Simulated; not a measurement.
# Counting the atoms in a cell of RbCl

RbCl (space group Fm3̄m, No. 225); a = 6.698 Å. This is the relaxed structure, by PBE.

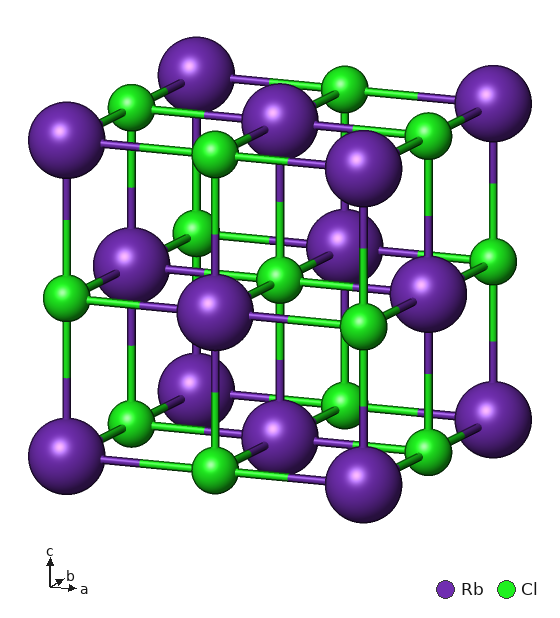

The picture shows more atoms than one cell owns: a corner is shared by eight cells, an edge by four and a face by two. That gives:

| element | place | drawn | share of each | atoms |
| --- | --- | --- | --- | --- |
| Rb | at a corner | 8 | 1/8 | 1 |
| Rb | on a face | 6 | 1/2 | 3 |
| Cl | on an edge | 12 | 1/4 | 3 |
| Cl | inside | 1 | 1 | 1 |

So the cell holds 4 Rb and 4 Cl, which is four formula units of RbCl.

Its volume is 300.53 Å³ and the atoms in it weigh 483.67 u, so the density is 483.67 × 1.6605 / 300.53 = 2.67 g/cm³.

Cost of the run (cell relaxation, PBE, RbCl, 2 atoms, k-mesh 6×6×6, cutoff 420 eV): 1.5 s of wall time on 4 threads of Arm Neoverse V2, shared host.
